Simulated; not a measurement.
# BH2+ (singlet): PBE0, B3LYP, r2SCANh over a scan of the distance B1–H2, aug-cc-pVTZ

How well do these functionals follow the top wave-function level for BH2+ (singlet) over a scan of the distance B1–H2?

Program: an electronic-structure code, Gaussian basis. Level of theory: aug-cc-pVTZ, all electrons in the functionals. These are calculated values, not measurements.

The runs, in order: PBE0, B3LYP, r2SCANh, at 0.961 Å; 1.070 Å; 1.179 Å; 1.273 Å; 1.449 Å; 1.609 Å; 1.850 Å; 2.208 Å; 2.629 Å; 3.261 Å; 4.099 Å.

18 further runs of the same task are left out: 11 that didn't finish, 7 set aside as unsound or not needed.

## 1. The system

The geometry derives from a PBE0/def2-TZVP stationary point (not a proven minimum). One bond is set to the value named and the two fragments are kept rigid.

3 atoms, charge 1, spin multiplicity 1.

Atoms are counted from 1 here; the program's logs count them from 0.

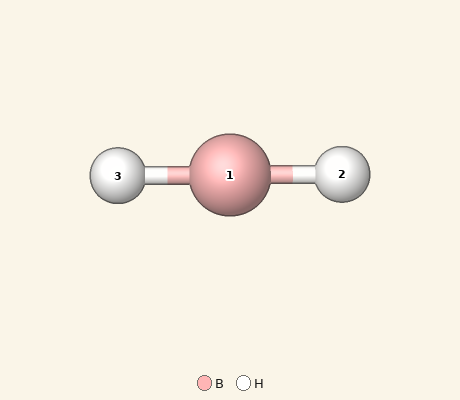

The structure; boron pink, hydrogen white; atoms are numbered from 1 in the order of the file.

No dispersion term is added. B3LYP takes the VWN-RPA correlation.

The geometry shown and the zero of energy belong to the point 1.179 Å. The yardstick, FCI, and other wave-function levels (R restricted, U unrestricted, valence and pair active spaces) come from earlier runs.

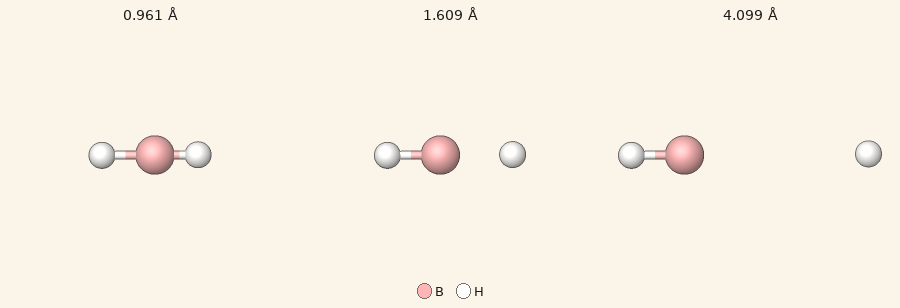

Three points of the scan; sticks are drawn by distance.

## 2. PBE0, 0.961 Å

Input file in.yaml:

```yaml
crystal:
  periodic: [false, false, false]
  atoms:
    - {symbol: B, position_ang: [0.000000, 0.000000, -0.072727]}
    - {symbol: H, position_ang: [0.000000, 0.000000, -1.033727]}
    - {symbol: H, position_ang: [0.000000, 0.000000, 1.106454]}
basis:
  gaussian: {orbitals: aug-cc-pVTZ}
total_charge: 1
hamiltonian: {xc: {name: PBE0}}
output: {orbitals: {seedname: orbitals}}
```

Command:

```bash
dft run in.yaml --threads 1 --pin off --events-out ev --progress --plain --max-ram 2393MiB
```

The log of the run, shortened:

```text
Functional definition: PBE0
  name "PBE0"
  cite "Adamo & Barone, J. Chem. Phys. 110, 6158 (1999) doi:10.1063/1.478522"
  cite "Perdew, Burke & Ernzerhof, Phys. Rev. Lett. 77, 3865 (1996) doi:10.1103/PhysRevLett.77.3865"
  parent pbe
[...]
363 factors; their error is unknown
[...]
mean field -695.35499821 eV, -25.5538248557 hartree, gradient 2.8e-5 eV, S^2 0.000000; 0 other end points of the search recorded, 0 dependent functions left out
reference -695.35501335 eV, -25.5538254120 hartree; 3, 3 occupied and 89, 89 virtual orbitals, 363 factors
Total energy: -695.35501335 eV, -25.5538254120 hartree
```

Wall time 0.51 s (1 thread of Arm Neoverse V2, shared host).

## 3. PBE0, 1.070 Å

Input file in.yaml:

```yaml
crystal:
  periodic: [false, false, false]
  atoms:
    - {symbol: B, position_ang: [0.000000, 0.000000, -0.036394]}
    - {symbol: H, position_ang: [0.000000, 0.000000, -1.106394]}
    - {symbol: H, position_ang: [0.000000, 0.000000, 1.142787]}
basis:
  gaussian: {orbitals: aug-cc-pVTZ}
total_charge: 1
hamiltonian: {xc: {name: PBE0}}
output: {forces: true, orbitals: {seedname: orbitals}}
```

The command is unchanged.

The log of the run, shortened:

```text
Functional definition: PBE0
  name "PBE0"
  cite "Adamo & Barone, J. Chem. Phys. 110, 6158 (1999) doi:10.1063/1.478522"
  cite "Perdew, Burke & Ernzerhof, Phys. Rev. Lett. 77, 3865 (1996) doi:10.1103/PhysRevLett.77.3865"
  parent pbe
[...]
363 factors; their error is unknown
[...]
mean field -696.09052597 eV, -25.5808550022 hartree, gradient 4.0e-5 eV, S^2 0.000000; 0 other end points of the search recorded, 0 dependent functions left out
[...]
reference -696.09054139 eV, -25.5808555689 hartree; 3, 3 occupied and 89, 89 virtual orbitals, 363 factors
Total energy: -696.09054139 eV, -25.5808555689 hartree
Atom 0 at     0.000000     0.000000    -0.036394 Å, force    -0.000000    -0.000000     3.879733 eV/Å
Atom 1 at     0.000000     0.000000    -1.106394 Å, force     0.000000     0.000000    -3.804838 eV/Å
Atom 2 at     0.000000     0.000000     1.142787 Å, force     0.000000     0.000000    -0.074895 eV/Å
Dipole moment:    -0.000000     0.000000     0.005908 e Å
```

Wall time 0.6 s (1 thread of Arm Neoverse V2, shared host).

## 4. PBE0, 1.179 Å

Input file in.yaml:

```yaml
crystal:
  periodic: [false, false, false]
  atoms:
    - {symbol: B, position_ang: [0.000000, 0.000000, 0.000000]}
    - {symbol: H, position_ang: [0.000000, 0.000000, -1.179181]}
    - {symbol: H, position_ang: [0.000000, 0.000000, 1.179181]}
basis:
  gaussian: {orbitals: aug-cc-pVTZ}
total_charge: 1
hamiltonian: {xc: {name: PBE0}}
output: {forces: true, orbitals: {seedname: orbitals}}
```

Same command.

The log of the run, shortened:

```text
Functional definition: PBE0
  name "PBE0"
  cite "Adamo & Barone, J. Chem. Phys. 110, 6158 (1999) doi:10.1063/1.478522"
  cite "Perdew, Burke & Ernzerhof, Phys. Rev. Lett. 77, 3865 (1996) doi:10.1103/PhysRevLett.77.3865"
  parent pbe
[...]
363 factors; their error is unknown
[...]
mean field -696.27893238 eV, -25.5877788102 hartree, gradient 3.9e-6 eV, S^2 0.000000; 0 other end points of the search recorded, 0 dependent functions left out
[...]
reference -696.27894822 eV, -25.5877793923 hartree; 3, 3 occupied and 89, 89 virtual orbitals, 363 factors
Total energy: -696.27894822 eV, -25.5877793923 hartree
Atom 0 at     0.000000     0.000000     0.000000 Å, force    -0.000000    -0.000000    -0.000000 eV/Å
Atom 1 at     0.000000     0.000000    -1.179181 Å, force     0.000000     0.000000     0.018678 eV/Å
Atom 2 at     0.000000     0.000000     1.179181 Å, force     0.000000     0.000000    -0.018678 eV/Å
Dipole moment:     0.000000    -0.000000    -0.000000 e Å
```

It took 0.57 s on 1 thread of Arm Neoverse V2, shared host.

## 5. PBE0, 1.273 Å

Input file in.yaml:

```yaml
crystal:
  periodic: [false, false, false]
  atoms:
    - {symbol: B, position_ang: [0.000000, 0.000000, 0.031273]}
    - {symbol: H, position_ang: [0.000000, 0.000000, -1.241727]}
    - {symbol: H, position_ang: [0.000000, 0.000000, 1.210454]}
basis:
  gaussian: {orbitals: aug-cc-pVTZ}
total_charge: 1
hamiltonian: {xc: {name: PBE0}}
output: {forces: true, orbitals: {seedname: orbitals}}
```

Launched as before.

The log of the run, shortened:

```text
Functional definition: PBE0
  name "PBE0"
  cite "Adamo & Barone, J. Chem. Phys. 110, 6158 (1999) doi:10.1063/1.478522"
  cite "Perdew, Burke & Ernzerhof, Phys. Rev. Lett. 77, 3865 (1996) doi:10.1103/PhysRevLett.77.3865"
  parent pbe
[...]
363 factors; their error is unknown
[...]
mean field -696.17662012 eV, -25.5840189038 hartree, gradient 1.9e-6 eV, S^2 0.000000; 0 other end points of the search recorded, 0 dependent functions left out
[...]
reference -696.17663643 eV, -25.5840195033 hartree; 3, 3 occupied and 89, 89 virtual orbitals, 363 factors
Total energy: -696.17663643 eV, -25.5840195033 hartree
Atom 0 at     0.000000     0.000000     0.031273 Å, force    -0.000000    -0.000000    -2.034787 eV/Å
Atom 1 at     0.000000     0.000000    -1.241727 Å, force     0.000000     0.000000     2.006296 eV/Å
Atom 2 at     0.000000     0.000000     1.210454 Å, force     0.000000     0.000000     0.028491 eV/Å
Dipole moment:     0.000000    -0.000000    -0.007752 e Å
```

Wall time 0.57 s (1 thread of Arm Neoverse V2, shared host).

From 1.179 Å: +9.9 kJ/mol.

## 6. PBE0, 1.449 Å

Input file in.yaml:

```yaml
crystal:
  periodic: [false, false, false]
  atoms:
    - {symbol: B, position_ang: [0.000000, 0.000000, 0.089940]}
    - {symbol: H, position_ang: [0.000000, 0.000000, -1.359060]}
    - {symbol: H, position_ang: [0.000000, 0.000000, 1.269121]}
basis:
  gaussian: {orbitals: aug-cc-pVTZ}
total_charge: 1
hamiltonian: {xc: {name: PBE0}}
output: {forces: true, orbitals: {seedname: orbitals}}
```

Launched as before.

The log of the run, shortened:

```text
Functional definition: PBE0
  name "PBE0"
  cite "Adamo & Barone, J. Chem. Phys. 110, 6158 (1999) doi:10.1063/1.478522"
  cite "Perdew, Burke & Ernzerhof, Phys. Rev. Lett. 77, 3865 (1996) doi:10.1103/PhysRevLett.77.3865"
  parent pbe
[...]
363 factors; their error is unknown
[...]
mean field -695.63285583 eV, -25.5640359347 hartree, gradient 2.0e-6 eV, S^2 0.000000; 0 other end points of the search recorded, 0 dependent functions left out
[...]
reference -695.63287285 eV, -25.5640365604 hartree; 3, 3 occupied and 89, 89 virtual orbitals, 363 factors
Total energy: -695.63287285 eV, -25.5640365604 hartree
Atom 0 at     0.000000     0.000000     0.089940 Å, force    -0.000000    -0.000000    -3.979613 eV/Å
Atom 1 at     0.000000     0.000000    -1.359060 Å, force     0.000000     0.000000     3.864949 eV/Å
Atom 2 at     0.000000     0.000000     1.269121 Å, force    -0.000000     0.000000     0.114664 eV/Å
Dipole moment:     0.000000    -0.000000    -0.030110 e Å
```

It took 0.54 s on 1 thread of Arm Neoverse V2, shared host.

From 1.179 Å: +62.3 kJ/mol.

Orbitals, density, ELF and potential are computed afterwards from the orbital file.

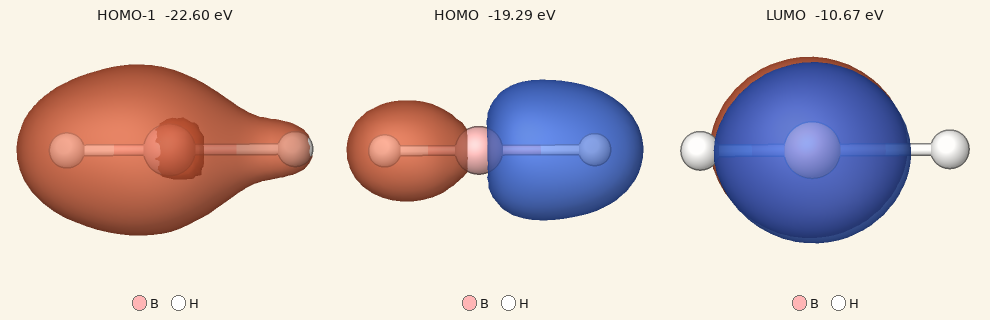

Frontier orbitals at PBE0/aug-cc-pVTZ; each surface holds 70 % of the orbital's density, blue and red mark the sign.

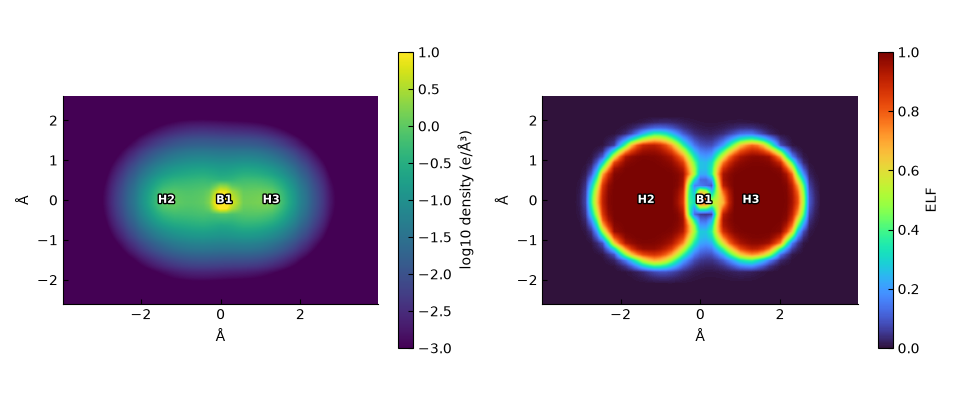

Density (left) and ELF (right) in a plane through or near 3 of the atoms.

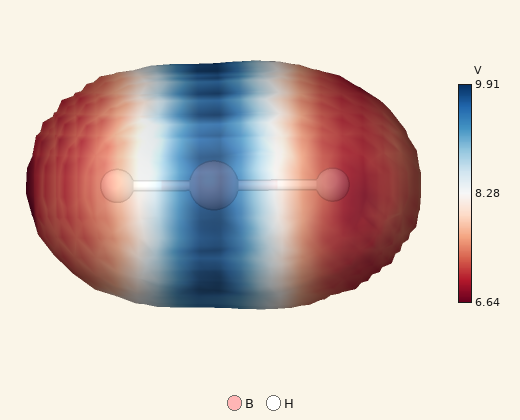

The potential that a unit positive charge feels on the 0.002 e/bohr³ surface, from 6.64 to 9.91 V.

## 7. PBE0, 1.609 Å

Input file in.yaml:

```yaml
crystal:
  periodic: [false, false, false]
  atoms:
    - {symbol: B, position_ang: [0.000000, 0.000000, 0.143273]}
    - {symbol: H, position_ang: [0.000000, 0.000000, -1.465727]}
    - {symbol: H, position_ang: [0.000000, 0.000000, 1.322454]}
basis:
  gaussian: {orbitals: aug-cc-pVTZ}
total_charge: 1
hamiltonian: {xc: {name: PBE0}}
output: {forces: true, orbitals: {seedname: orbitals}}
```

Launched as before.

The log of the run, shortened:

```text
Functional definition: PBE0
  name "PBE0"
  cite "Adamo & Barone, J. Chem. Phys. 110, 6158 (1999) doi:10.1063/1.478522"
  cite "Perdew, Burke & Ernzerhof, Phys. Rev. Lett. 77, 3865 (1996) doi:10.1103/PhysRevLett.77.3865"
  parent pbe
[...]
363 factors; their error is unknown
[...]
mean field -694.96203146 eV, -25.5393835941 hartree, gradient 8.0e-6 eV, S^2 0.000000; 0 other end points of the search recorded, 0 dependent functions left out
[...]
reference -694.96204885 eV, -25.5393842332 hartree; 3, 3 occupied and 89, 89 virtual orbitals, 363 factors
Total energy: -694.96204885 eV, -25.5393842332 hartree
Atom 0 at     0.000000     0.000000     0.143273 Å, force     0.000000     0.000000    -4.586636 eV/Å
Atom 1 at     0.000000     0.000000    -1.465727 Å, force    -0.000000    -0.000000     4.396484 eV/Å
Atom 2 at     0.000000     0.000000     1.322454 Å, force    -0.000000    -0.000000     0.190152 eV/Å
Dipole moment:    -0.000000     0.000000    -0.059998 e Å
```

Wall time 0.63 s (1 thread of Arm Neoverse V2, shared host).

From 1.179 Å: +127.1 kJ/mol.

## 8. PBE0, 1.850 Å

Input file in.yaml:

```yaml
crystal:
  periodic: [false, false, false]
  atoms:
    - {symbol: B, position_ang: [0.000000, 0.000000, 0.223606]}
    - {symbol: H, position_ang: [0.000000, 0.000000, -1.626394]}
    - {symbol: H, position_ang: [0.000000, 0.000000, 1.402787]}
basis:
  gaussian: {orbitals: aug-cc-pVTZ}
total_charge: 1
magnetization: {spin_polarized: true, initial_magnetization: 0}
hamiltonian: {xc: {name: PBE0}}
output: {orbitals: {seedname: orbitals}}
```

The command is unchanged.

The log of the run, shortened:

```text
Functional definition: PBE0
  name "PBE0"
  cite "Adamo & Barone, J. Chem. Phys. 110, 6158 (1999) doi:10.1063/1.478522"
  cite "Perdew, Burke & Ernzerhof, Phys. Rev. Lett. 77, 3865 (1996) doi:10.1103/PhysRevLett.77.3865"
  parent pbe
[...]
363 factors; their error is unknown
[...]
mean field -693.90388125 eV, -25.5004972910 hartree, gradient 1.2e-5 eV, S^2 0.000000; 0 other end points of the search recorded, 0 dependent functions left out
reference -693.90389944 eV, -25.5004979595 hartree; 3, 3 occupied and 89, 89 virtual orbitals, 363 factors
Total energy: -693.90389944 eV, -25.5004979595 hartree
```

Run time: 0.78 s. Hardware: 1 thread of Arm Neoverse V2, shared host.

From the report: ⟨S²⟩ of the determinant 0.000 (pure singlet: 0.00).

From 1.179 Å: +229.2 kJ/mol.

## 9. PBE0, 2.208 Å

Input file in.yaml:

```yaml
crystal:
  periodic: [false, false, false]
  atoms:
    - {symbol: B, position_ang: [0.000000, 0.000000, 0.342940]}
    - {symbol: H, position_ang: [0.000000, 0.000000, -1.865060]}
    - {symbol: H, position_ang: [0.000000, 0.000000, 1.522121]}
basis:
  gaussian: {orbitals: aug-cc-pVTZ}
total_charge: 1
magnetization: {spin_polarized: true, initial_magnetization: 0}
hamiltonian: {xc: {name: PBE0}}
output: {orbitals: {seedname: orbitals}}
```

Launched as before.

The log of the run, shortened:

```text
Functional definition: PBE0
  name "PBE0"
  cite "Adamo & Barone, J. Chem. Phys. 110, 6158 (1999) doi:10.1063/1.478522"
  cite "Perdew, Burke & Ernzerhof, Phys. Rev. Lett. 77, 3865 (1996) doi:10.1103/PhysRevLett.77.3865"
  parent pbe
[...]
363 factors; their error is unknown
[...]
mean field -692.55382627 eV, -25.4508836854 hartree, gradient 8.8e-6 eV, S^2 0.194097; 3 other end points of the search recorded, 0 dependent functions left out
reference -692.55384704 eV, -25.4508844487 hartree; 3, 3 occupied and 89, 89 virtual orbitals, 363 factors
Total energy: -692.55384704 eV, -25.4508844487 hartree
```

Wall time 1.9 s (1 thread of Arm Neoverse V2, shared host).

From the report: ⟨S²⟩ of the determinant 0.194 (pure singlet: 0.00).

From 1.179 Å: +359.4 kJ/mol.

The fields below are evaluated on a grid from the run's orbitals.

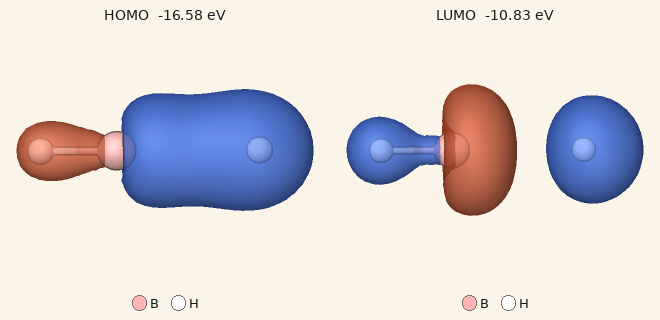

Frontier orbitals at PBE0/aug-cc-pVTZ (alpha spin); each surface holds 70 % of the orbital's density, blue and red mark the sign.

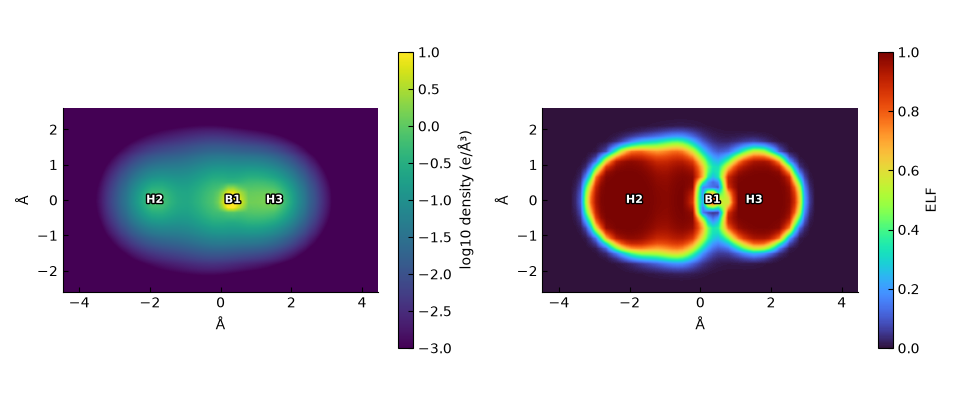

Density (left) and ELF (right) in a plane through or near 3 of the atoms.

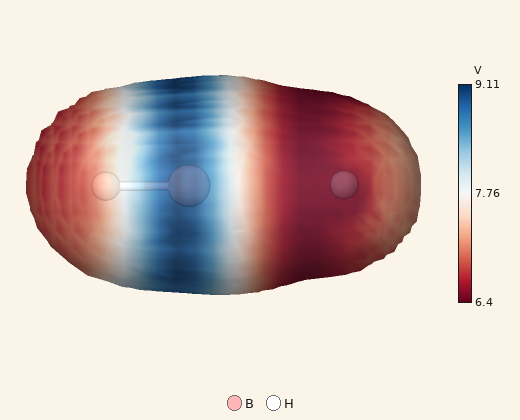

Electrostatic potential on the surface of density 0.002 e/bohr³; red is low, blue high. It runs from 6.40 to 9.11 V.

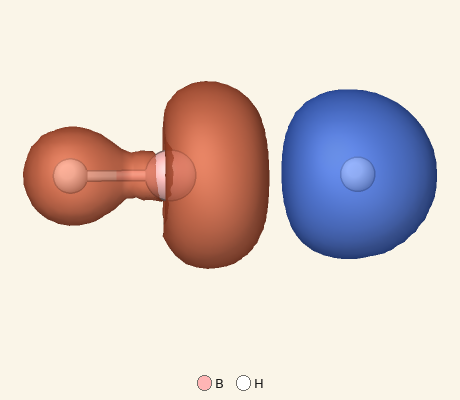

Spin density at ±0.02 e/Å³ (alpha excess blue, beta excess red).

## 10. PBE0, 2.629 Å

Input file in.yaml:

```yaml
crystal:
  periodic: [false, false, false]
  atoms:
    - {symbol: B, position_ang: [0.000000, 0.000000, 0.483273]}
    - {symbol: H, position_ang: [0.000000, 0.000000, -2.145727]}
    - {symbol: H, position_ang: [0.000000, 0.000000, 1.662454]}
basis:
  gaussian: {orbitals: aug-cc-pVTZ}
total_charge: 1
magnetization: {spin_polarized: true, initial_magnetization: 0}
hamiltonian: {xc: {name: PBE0}}
output: {forces: true, orbitals: {seedname: orbitals}}
```

Launched as before.

The log of the run, shortened:

```text
Functional definition: PBE0
  name "PBE0"
  cite "Adamo & Barone, J. Chem. Phys. 110, 6158 (1999) doi:10.1063/1.478522"
  cite "Perdew, Burke & Ernzerhof, Phys. Rev. Lett. 77, 3865 (1996) doi:10.1103/PhysRevLett.77.3865"
  parent pbe
[...]
363 factors; their error is unknown
[...]
mean field -691.79704114 eV, -25.4230723450 hartree, gradient 1.1e-5 eV, S^2 0.629309; 3 other end points of the search recorded, 0 dependent functions left out
[...]
reference -691.79706512 eV, -25.4230732262 hartree; 3, 3 occupied and 89, 89 virtual orbitals, 363 factors
Total energy: -691.79706512 eV, -25.4230732262 hartree
Atom 0 at     0.000000     0.000000     0.483273 Å, force     0.000000     0.000000    -1.704773 eV/Å
Atom 1 at     0.000000     0.000000    -2.145727 Å, force    -0.000000    -0.000000     1.099121 eV/Å
Atom 2 at     0.000000     0.000000     1.662454 Å, force    -0.000000    -0.000000     0.605653 eV/Å
Dipole moment:     0.000000    -0.000000    -0.136636 e Å
```

It took 2.3 s on 1 thread of Arm Neoverse V2, shared host.

From the report: ⟨S²⟩ of the determinant 0.629 (pure singlet: 0.00). The determinant is far from a pure spin state, so its energy mixes those of several spin states (harmless only where they are near-degenerate, as at dissociation).

From 1.179 Å: +432.4 kJ/mol.

## 11. PBE0, 3.261 Å

Input file in.yaml:

```yaml
crystal:
  periodic: [false, false, false]
  atoms:
    - {symbol: B, position_ang: [0.000000, 0.000000, 0.693940]}
    - {symbol: H, position_ang: [0.000000, 0.000000, -2.567060]}
    - {symbol: H, position_ang: [0.000000, 0.000000, 1.873121]}
basis:
  gaussian: {orbitals: aug-cc-pVTZ}
total_charge: 1
magnetization: {spin_polarized: true, initial_magnetization: 0}
hamiltonian: {xc: {name: PBE0}}
output: {orbitals: {seedname: orbitals}}
```

Same command.

The log of the run, shortened:

```text
Functional definition: PBE0
  name "PBE0"
  cite "Adamo & Barone, J. Chem. Phys. 110, 6158 (1999) doi:10.1063/1.478522"
  cite "Perdew, Burke & Ernzerhof, Phys. Rev. Lett. 77, 3865 (1996) doi:10.1103/PhysRevLett.77.3865"
  parent pbe
[...]
363 factors; their error is unknown
[...]
mean field -691.38935710 eV, -25.4080902330 hartree, gradient 1.6e-5 eV, S^2 0.826561; 3 other end points of the search recorded, 0 dependent functions left out
reference -691.38938539 eV, -25.4080912725 hartree; 3, 3 occupied and 89, 89 virtual orbitals, 363 factors
Total energy: -691.38938539 eV, -25.4080912725 hartree
```

Run time: 2.1 s. Hardware: 1 thread of Arm Neoverse V2, shared host.

From the report: ⟨S²⟩ of the determinant 0.827 (pure singlet: 0.00). The determinant is far from a pure spin state, so its energy mixes those of several spin states (harmless only where they are near-degenerate, as at dissociation).

From 1.179 Å: +471.8 kJ/mol.

The fields below are evaluated on a grid from the run's orbitals.

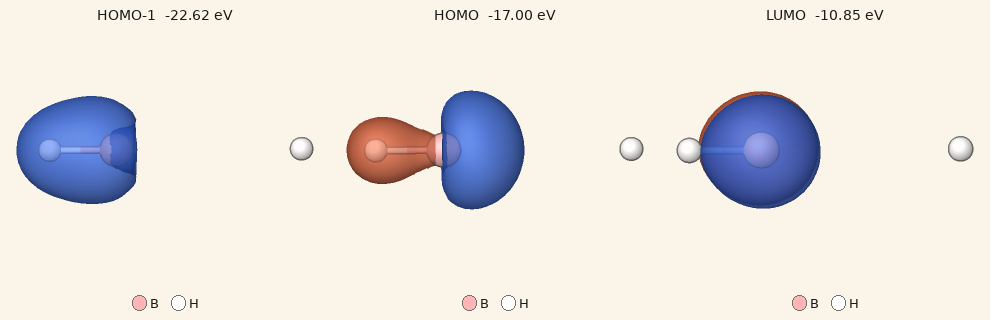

PBE0/aug-cc-pVTZ orbitals (alpha spin) near the gap, drawn at the value that encloses 70 % of each; the two colours are the two signs.

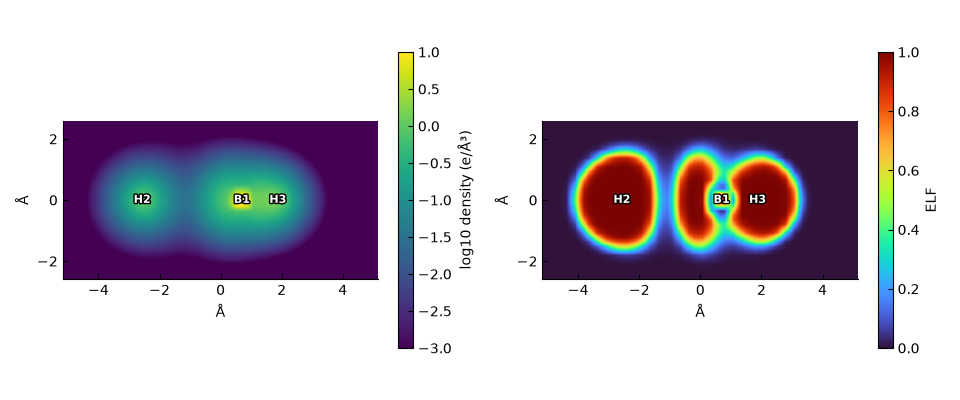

Density (left) and ELF (right) in a plane through or near 3 of the atoms.

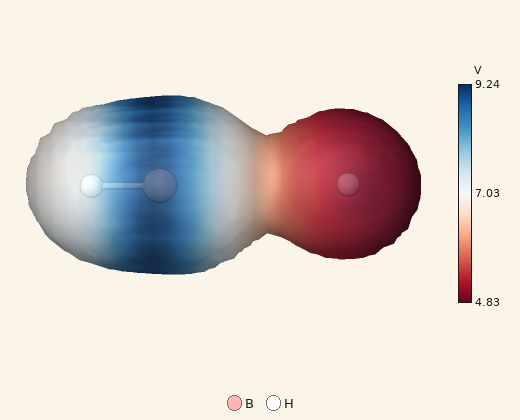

Electrostatic potential on the surface of density 0.002 e/bohr³; red is low, blue high. It runs from 4.83 to 9.24 V.

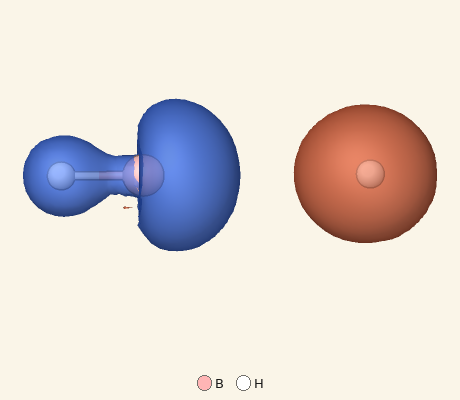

Spin density at ±0.04 e/Å³ (alpha excess blue, beta excess red).

[end of part 1 of 3]
